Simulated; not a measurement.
# Thermal expansion of BeS

BeS, cubic, space group F4̄3m (No. 216), with a = 4.796 Å. Computed with LDA phonons in the quasi-harmonic approximation.

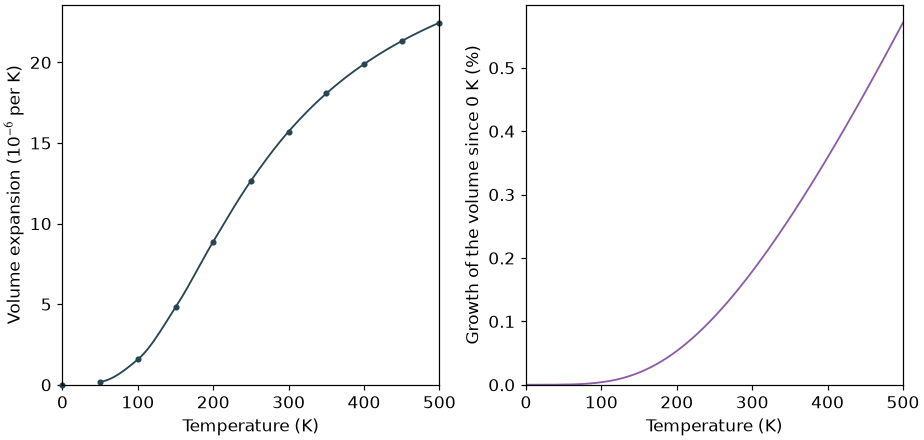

At 300 K the volume grows by 15.7 × 10⁻⁶ per kelvin, which is 5.2 × 10⁻⁶ for a length. From 0 to 500 K the volume grows by 0.57 % in all. The quasi-harmonic approximation behind this lets the phonons depend on the volume and on nothing else, which fails near melting.

Wall times in the study that this comes from, which may hold more runs than are used here (unnamed code, LDA, BeS, 2 atoms), all on 4 threads of Arm Neoverse V2, shared host:

| run | k-mesh | cutoff | q-mesh | runs | wall time |
| --- | --- | --- | --- | --- | --- |
| SCF | 6×6×6 | 420 eV | – | 1 | 0.71 s |
| cell relaxation | 8×8×8 | 420 eV | – | 2 | 0.57 to 1.2 s each |
| DFPT phonons and thermal expansion | 8×8×8 | 487.2 eV | 2×2×2 | 1 | 31 s |
